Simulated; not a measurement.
# Cu: thermal expansion from first principles

Copper (Cu), cubic, space group Fm3̄m (No. 225), with a = 3.564 Å. Computed with PBEsol phonons from the program in the quasi-harmonic approximation.

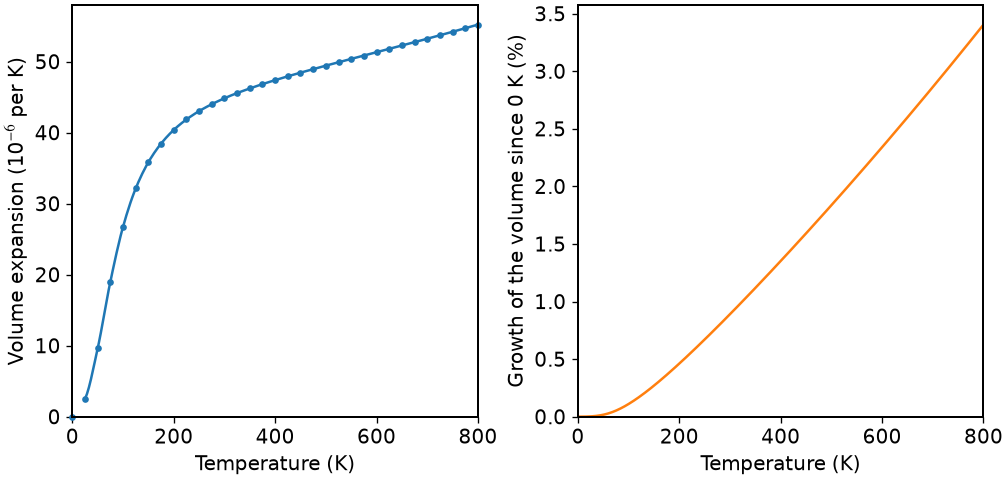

At 300 K the volume grows by 44.8 × 10⁻⁶ per kelvin, which is 14.9 × 10⁻⁶ for a length. From 0 to 800 K the volume grows by 3.40 % in all. These are quasi-harmonic values: phonons at several volumes, no other anharmonic effects.

Cost of the run (DFPT phonons, PBEsol, Cu, 1 atom, k-mesh 24×24×24, cutoff 420 eV, q-mesh 6×6×6): 13 min of wall time on 8 threads of Arm Neoverse N1, shared host.
